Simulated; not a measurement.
**Run report: C4Ti4, geometry relaxation (part 1 of 2)**

The run: geometry relaxation of C4Ti4. Method and program: RKS PBE0-D4/def2-SVP.

The geometry: GFN2-xTB start. Figures and captions count atoms from 1; the log counts them from 0 in places.

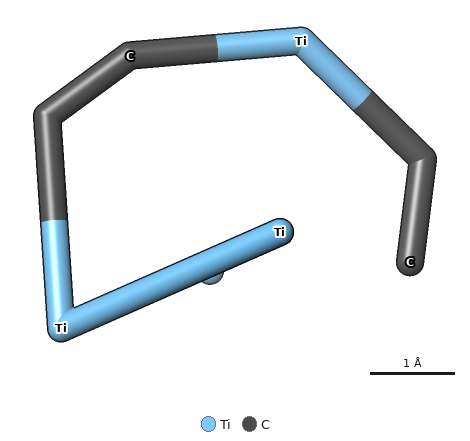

The structure as given in the input (stick view, seen at a tilt). Sticks mark near contacts. Bond lengths as drawn: C–C 1.24 to 1.25 Å, C–Ti 2.05 to 2.58 Å and Ti–Ti 3.19 Å.

## Summary

| quantity | value |
| --- | --- |
| outcome | converged |
| total energy | −96559.8886 eV |
| mean-field energy | −96559.5564 eV |
| dispersion energy | −0.3322 eV |
| HOMO | −3.57 eV |
| LUMO | −1.68 eV |
| largest force (length of the vector) at the end | 0.017 eV/Å |
| dipole moment | 2.94 D |
| hardware | 4 threads of Arm Neoverse V1, 23 GiB of memory available, shared host |
| wall time | 5.3 min (CPU time 20 min) |
| peak memory | 0.79 GiB |

## The input
```yaml
crystal:
  periodic: [false, false, false]
  atoms:
    - {symbol: Ti, position_ang: [-2.073100, 1.798720, -0.365930]}
    - {symbol: Ti, position_ang: [-0.890200, -0.841350, -1.963000]}
    - {symbol: Ti, position_ang: [-0.676140, 0.305710, 2.076330]}
    - {symbol: Ti, position_ang: [1.820720, -0.532670, 0.182140]}
    - {symbol: C, position_ang: [-0.592730, -2.158950, 0.683850]}
    - {symbol: C, position_ang: [0.658260, -2.172740, 0.589900]}
    - {symbol: C, position_ang: [1.313880, 1.395220, -0.439440]}
    - {symbol: C, position_ang: [0.439290, 2.206060, -0.763860]}
basis:
  gaussian: {orbitals: def2-SVP}
hamiltonian: {xc: pbe0, dispersion: d4}
scf: {lower_state_search: "off"}
output: {orbitals: {seedname: orbitals}}
relax: {f_tol: 0.03, max_steps: 70}
```

Command:
```bash
dft run in.yaml --threads 4 --pin off --events-out ev --progress --plain --max-ram 6963MiB
```

## Output
```
Functional definition: PBE0
  name "PBE0"
  cite "Adamo & Barone, J. Chem. Phys. 110, 6158 (1999) doi:10.1063/1.478522"
  cite "Perdew, Burke & Ernzerhof, Phys. Rev. Lett. 77, 3865 (1996) doi:10.1103/PhysRevLett.77.3865"
  parent pbe
  parameter a = 0.25
  parameter kappa = 0.804
  parameter beta = 0.06672455060314922
  exchange = (1 - a)*pbe_x(kappa = kappa, mu = beta*pi^2/3) + a*exact_x
  correlation = pbe_c(beta = beta)
these checks for a lower state are left out or cut short: stability, starts, cluster_reference, orbital_swaps, neighbouring_geometries, increment
2240 factors; integrals over basis functions are off by at most 2.7e-4 eV
mean field evaluation 1: about -96457.2222 eV, gradient 1.6e2 eV
mean field evaluation 2: about -93582.4424 eV, gradient 6.2e2 eV
mean field evaluation 4: about -95451.2647 eV, gradient 5.6e2 eV
mean field evaluation 8: about -96546.4194 eV, gradient 5.0e0 eV
mean field evaluation 16: about -96547.7672 eV, gradient 8.0e-1 eV
mean field evaluation 32: about -96547.8994 eV, gradient 2.6e-2 eV
mean field -96547.91793424 eV, -3548.0705415540 hartree, gradient 2.8e-6 eV, S^2 0.000000; 0 other end points of the search recorded, 0 dependent functions left out
the calculation of the forces begins
reference -96547.91798103 eV, -3548.0705432737 hartree; 56, 56 occupied and 124, 124 virtual orbitals, 2240 factors
relax step   1: F+E_penalty+E_count = -96548.49780044 eV  Δ(F+E_penalty+E_count) = +0.000e0 eV  max|allowed force component| = 4.222e0 eV/Å  Δτ_max = 0.0000 Å  (384 SCF iters, accepted)
these checks for a lower state are left out or cut short: stability, starts, cluster_reference, orbital_swaps, neighbouring_geometries, increment
2240 factors; integrals over basis functions are off by at most 3.6e-4 eV
mean field evaluation 64: about -96550.0823 eV, gradient 1.3e-1 eV
mean field -96550.08693608 eV, -3548.1502509015 hartree, gradient 2.8e-6 eV, S^2 0.000000; 0 other end points of the search recorded, 0 dependent functions left out
[... from here on the field's lines of each further geometry are left out, up to the last ...]
relax step   2: F+E_penalty+E_count = -96550.53231749 eV  Δ(F+E_penalty+E_count) = -2.035e0 eV  max|allowed force component| = 3.293e0 eV/Å  Δτ_max = 0.1950 Å  (209 SCF iters, accepted)
relax step   3: F+E_penalty+E_count = -96552.48593699 eV  Δ(F+E_penalty+E_count) = -1.954e0 eV  max|allowed force component| = 3.014e0 eV/Å  Δτ_max = 0.1950 Å  (97 SCF iters, accepted)
relax step   4: F+E_penalty+E_count = -96554.35209168 eV  Δ(F+E_penalty+E_count) = -1.866e0 eV  max|allowed force component| = 3.204e0 eV/Å  Δτ_max = 0.1955 Å  (93 SCF iters, accepted)
relax step   5: F+E_penalty+E_count = -96555.54316260 eV  Δ(F+E_penalty+E_count) = -1.191e0 eV  max|allowed force component| = 1.646e0 eV/Å  Δτ_max = 0.1965 Å  (69 SCF iters, accepted)
relax step   6: F+E_penalty+E_count = -96556.40788549 eV  Δ(F+E_penalty+E_count) = -8.647e-1 eV  max|allowed force component| = 1.542e0 eV/Å  Δτ_max = 0.1972 Å  (60 SCF iters, accepted)
relax step   7: F+E_penalty+E_count = -96557.23514249 eV  Δ(F+E_penalty+E_count) = -8.273e-1 eV  max|allowed force component| = 1.272e0 eV/Å  Δτ_max = 0.1956 Å  (58 SCF iters, accepted)
relax step   8: F+E_penalty+E_count = -96557.74096596 eV  Δ(F+E_penalty+E_count) = -5.058e-1 eV  max|allowed force component| = 1.322e0 eV/Å  Δτ_max = 0.1966 Å  (54 SCF iters, accepted)
relax step   9: F+E_penalty+E_count = -96558.11221334 eV  Δ(F+E_penalty+E_count) = -3.712e-1 eV  max|allowed force component| = 8.648e-1 eV/Å  Δτ_max = 0.1949 Å  (56 SCF iters, accepted)
relax step  10: F+E_penalty+E_count = -96558.48961657 eV  Δ(F+E_penalty+E_count) = -3.774e-1 eV  max|allowed force component| = 8.786e-1 eV/Å  Δτ_max = 0.1957 Å  (55 SCF iters, accepted)
relax step  11: F+E_penalty+E_count = -96558.95247044 eV  Δ(F+E_penalty+E_count) = -4.629e-1 eV  max|allowed force component| = 1.646e0 eV/Å  Δτ_max = 0.1926 Å  (63 SCF iters, accepted)
relax step  12: F+E_penalty+E_count = -96559.14312692 eV  Δ(F+E_penalty+E_count) = -1.907e-1 eV  max|allowed force component| = 1.167e0 eV/Å  Δτ_max = 0.1972 Å  (55 SCF iters, accepted)
relax step  13: F+E_penalty+E_count = -96559.29881183 eV  Δ(F+E_penalty+E_count) = -1.557e-1 eV  max|allowed force component| = 7.040e-1 eV/Å  Δτ_max = 0.0923 Å  (50 SCF iters, accepted)
relax step  14: F+E_penalty+E_count = -96559.29693072 eV  Δ(F+E_penalty+E_count) = +1.881e-3 eV  max|allowed force component| = 6.083e-1 eV/Å  Δτ_max = 0.1938 Å  (56 SCF iters, rejected (line search))
relax step  15: F+E_penalty+E_count = -96559.36758910 eV  Δ(F+E_penalty+E_count) = -6.878e-2 eV  max|allowed force component| = 3.174e-1 eV/Å  Δτ_max = 0.0939 Å  (56 SCF iters, accepted)
relax step  16: F+E_penalty+E_count = -96559.41107999 eV  Δ(F+E_penalty+E_count) = -4.349e-2 eV  max|allowed force component| = 5.283e-1 eV/Å  Δτ_max = 0.0975 Å  (56 SCF iters, accepted)
relax step  17: F+E_penalty+E_count = -96559.45489564 eV  Δ(F+E_penalty+E_count) = -4.382e-2 eV  max|allowed force component| = 1.247e0 eV/Å  Δτ_max = 0.1491 Å  (64 SCF iters, accepted)
relax step  18: F+E_penalty+E_count = -96559.51176319 eV  Δ(F+E_penalty+E_count) = -5.687e-2 eV  max|allowed force component| = 2.184e0 eV/Å  Δτ_max = 0.1915 Å  (50 SCF iters, accepted)
relax step  19: F+E_penalty+E_count = -96559.70149717 eV  Δ(F+E_penalty+E_count) = -1.897e-1 eV  max|allowed force component| = 1.819e0 eV/Å  Δτ_max = 0.1213 Å  (50 SCF iters, accepted)
relax step  20: F+E_penalty+E_count = -96559.74134056 eV  Δ(F+E_penalty+E_count) = -3.984e-2 eV  max|allowed force component| = 1.603e0 eV/Å  Δτ_max = 0.1544 Å  (49 SCF iters, accepted)
relax step  21: F+E_penalty+E_count = -96559.86897929 eV  Δ(F+E_penalty+E_count) = -1.276e-1 eV  max|allowed force component| = 4.308e-1 eV/Å  Δτ_max = 0.0900 Å  (45 SCF iters, accepted)
relax step  22: F+E_penalty+E_count = -96559.88546625 eV  Δ(F+E_penalty+E_count) = -1.649e-2 eV  max|allowed force component| = 1.545e-1 eV/Å  Δτ_max = 0.0391 Å  (46 SCF iters, accepted)
the calculation of the forces begins
reference -96559.55627908 eV, -3548.4982428383 hartree; 56, 56 occupied and 124, 124 virtual orbitals, 2240 factors
relax step  23: F+E_penalty+E_count = -96559.88837809 eV  Δ(F+E_penalty+E_count) = -2.912e-3 eV  max|allowed force component| = 3.592e-2 eV/Å  Δτ_max = 0.0168 Å  (42 SCF iters, accepted)
these checks for a lower state are left out or cut short: stability, starts, cluster_reference, orbital_swaps, neighbouring_geometries, increment
2240 factors; integrals over basis functions are off by at most 6.3e-4 eV
mean field -96559.55640298 eV, -3548.4982473915 hartree, gradient 5.2e-6 eV, S^2 0.000000; 0 other end points of the search recorded, 0 dependent functions left out
the calculation of the forces begins
reference -96559.55644141 eV, -3548.4982488038 hartree; 56, 56 occupied and 124, 124 virtual orbitals, 2240 factors
relax step  24: F+E_penalty+E_count = -96559.88858354 eV  Δ(F+E_penalty+E_count) = -2.055e-4 eV  max|allowed force component| = 1.284e-2 eV/Å  Δτ_max = 0.0030 Å  (30 SCF iters, accepted)
```

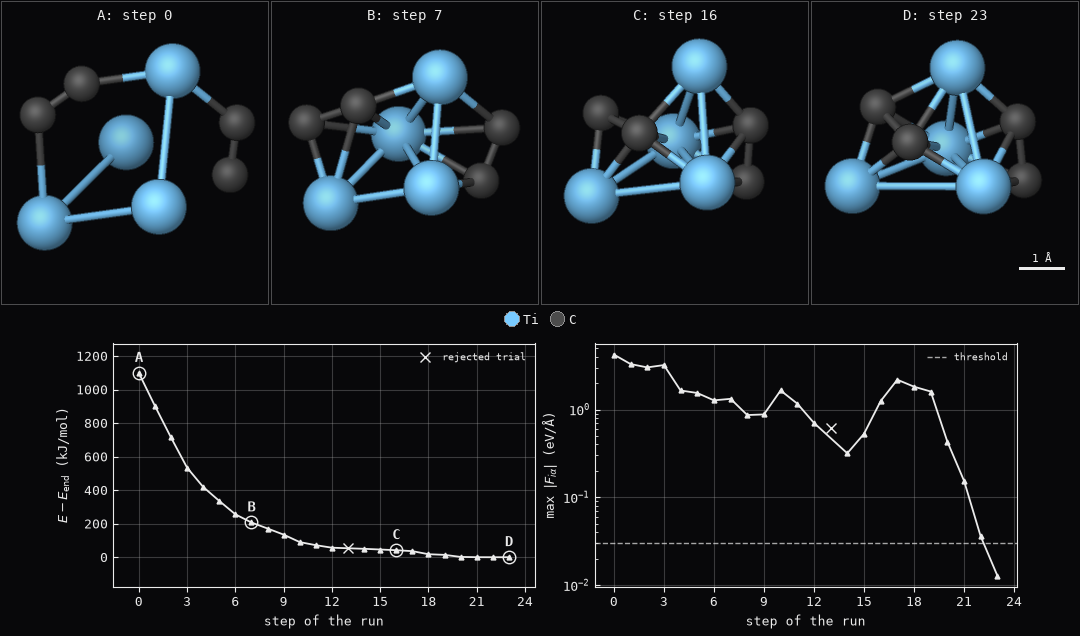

Frames of the relaxation (ball-and-stick view, seen at a tilt) above the curves, on which the letters mark them (the first geometry is step 0 here and step 1 in the log).

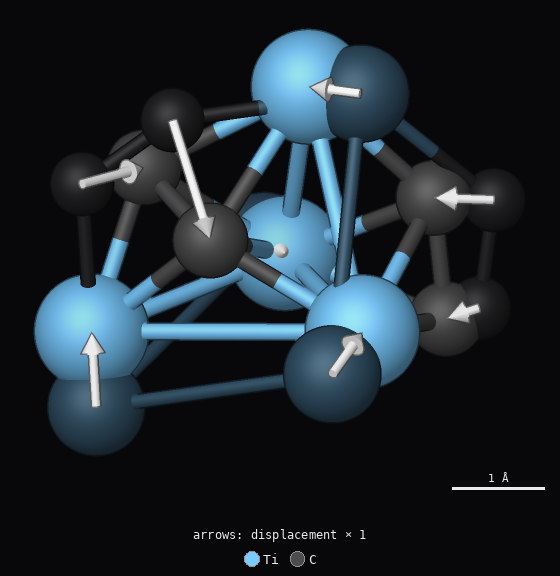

Start (faint) and end (solid) with the displacements as white arrows, at true length (ball-and-stick view, seen at a tilt). The two geometries are laid on each other by the best rigid fit. The largest move after the best rigid fit is that of C7, 1.39 Å. By element the largest moves are C 1.39 Å, Ti 1.01 Å. Among the contacts that change: Ti2–Ti3 4.204 → 2.670 Å, Ti1–C7 3.412 → 1.945 Å, Ti3–C7 3.388 → 1.952 Å, Ti2–C8 3.534 → 2.191 Å. New bonds form: Ti1–C7 (3.41 → 1.95 Å), Ti2–C5 (2.97 → 2.04 Å), Ti2–C6 (3.27 → 2.09 Å), Ti2–C7 (3.49 → 2.37 Å). Among the angles that change: Ti4–C7–C8 148.8° → 69.3°, Ti1–C8–C7 123.1° → 69.8°, C6–Ti4–C7 131.3° → 85.5°. After 23 geometry steps the energy has fallen by 1099.0 kJ/mol. The largest force component goes from 4.2 to 0.013 eV/Å. The line search rejected the trial step at point 13 (counted from 0) and went back. (Atoms are counted from 1 in the order of the input.)

```
Total energy: -96559.88862197 eV, -3548.5104562142 hartree
Atom 0 at    -1.230231     1.920794    -0.545343 Å, force    -0.011390     0.001960     0.006483 eV/Å
Atom 1 at    -0.625496    -0.521348    -1.058422 Å, force     0.011392    -0.012374     0.000965 eV/Å
Atom 2 at    -0.413366    -0.317921     1.595312 Å, force     0.000018    -0.008569    -0.012839 eV/Å
Atom 3 at     1.725681    -0.152008    -0.255434 Å, force    -0.001902     0.006300    -0.008137 eV/Å
Atom 4 at    -0.786823    -1.813719     0.516226 Å, force    -0.012519     0.010596     0.003590 eV/Å
Atom 5 at     0.575445    -1.569880     0.299636 Å, force    -0.000054    -0.001599     0.009608 eV/Å
Atom 6 at     0.241519     1.104866     0.430138 Å, force     0.008420    -0.001210    -0.001191 eV/Å
Atom 7 at     0.513251     1.349216    -0.982123 Å, force     0.006036     0.004897     0.001520 eV/Å
Dipole moment:     0.038819     0.600196     0.113575 e Å
Checks for a lower state left out: stability, starts, cluster_reference, orbital_swaps, neighbouring_geometries, increment
```

## Trajectory as extended XYZ (Å, eV, eV/Å), 24 frames, from step=1 to step=24
```
8
Properties=species:S:1:pos:R:3:forces:R:3 step=1 energy=-96548.49780
Ti   -2.0731    1.7987   -0.3659    2.9731  -0.3315   0.1966
Ti   -0.8902   -0.8414   -1.9630    0.5945   0.3694   1.8493
Ti   -0.6761    0.3057    2.0763    0.5029  -0.9204  -2.8012
Ti    1.8207   -0.5327    0.1821   -1.4625   0.1655   0.2209
C    -0.5927   -2.1589    0.6838   -1.8030   1.2246   0.1827
C     0.6583   -2.1727    0.5899    1.8697   0.5850  -0.2837
C     1.3139    1.3952   -0.4394    1.5474  -2.2934   0.8133
C     0.4393    2.2061   -0.7639   -4.2221   1.2008  -0.1778
8
Properties=species:S:1:pos:R:3:forces:R:3 step=2 energy=-96550.53232
Ti   -1.9012    1.7811   -0.3511    2.9808  -1.1168  -0.0528
Ti   -0.8506   -0.8212   -1.8418    0.8388   0.9900   2.8761
Ti   -0.6445    0.2460    1.8934    0.4164  -1.0752  -3.2926
Ti    1.7701   -0.5172    0.1928   -1.2275   0.0344  -0.1214
C    -0.6120   -2.0915    0.6897   -0.5750   1.5283   0.3025
C     0.6548   -2.1509    0.5854    0.1761   0.1239  -0.2860
C     1.2638    1.3799   -0.4387   -0.5316  -0.1006   0.0466
C     0.3196    2.1738   -0.7297   -2.0780  -0.3840   0.5276
8
Properties=species:S:1:pos:R:3:forces:R:3 step=3 energy=-96552.48594
Ti   -1.7839    1.7177   -0.3458    2.2990  -1.6034  -0.1098
Ti   -0.8037   -0.7685   -1.6823    0.7738   1.1963   3.0142
Ti   -0.6212    0.1914    1.7077    0.1842  -1.1762  -2.9880
Ti    1.7256   -0.5115    0.1845   -0.8340  -0.1193  -0.2339
C    -0.6297   -2.0244    0.7068   -0.3135   1.8737   0.3399
C     0.6351   -2.1453    0.5726   -0.1521  -0.0342  -0.3837
C     1.2220    1.3816   -0.4381   -0.6686  -0.1199   0.0998
C     0.2557    2.1590   -0.7054   -1.2886  -0.0171   0.2616
8
Properties=species:S:1:pos:R:3:forces:R:3 step=4 energy=-96554.35209
Ti   -1.6757    1.6212   -0.3549    1.1611  -1.7126  -0.2607
Ti   -0.7609   -0.6925   -1.5073    0.9985   1.3466   3.2045
Ti   -0.6170    0.1271    1.5496    0.2750  -1.5817  -1.9768
Ti    1.6929   -0.5158    0.1671   -0.6725  -0.0444  -0.4820
C    -0.6441   -1.9275    0.7271   -0.1076   2.0233  -0.0473
C     0.6134   -2.1404    0.5473   -0.4458  -0.1018  -0.2757
C     1.1870    1.3818   -0.4365   -0.7034  -0.7290   0.5099
C     0.2044    2.1461   -0.6924   -0.5051   0.7996  -0.6719
8
Properties=species:S:1:pos:R:3:forces:R:3 step=5 energy=-96555.54316
Ti   -1.6199    1.5471   -0.3799    0.0713  -0.9126   0.3334
Ti   -0.7041   -0.6150   -1.3359    1.1893   0.6700   1.6463
Ti   -0.6029    0.0484    1.4672    0.2508  -0.7405  -0.4929
Ti    1.6613   -0.5233    0.1440   -0.0460   0.2822  -0.3112
C    -0.6579   -1.8402    0.7223    0.2411   0.8570  -0.3391
C     0.5919   -2.1388    0.5284   -0.9783  -0.4207  -0.0628
C     1.1511    1.3748   -0.4238   -0.9118  -0.9815   0.5455
C     0.1805    2.1469   -0.7222    0.1835   1.2459  -1.3191
```
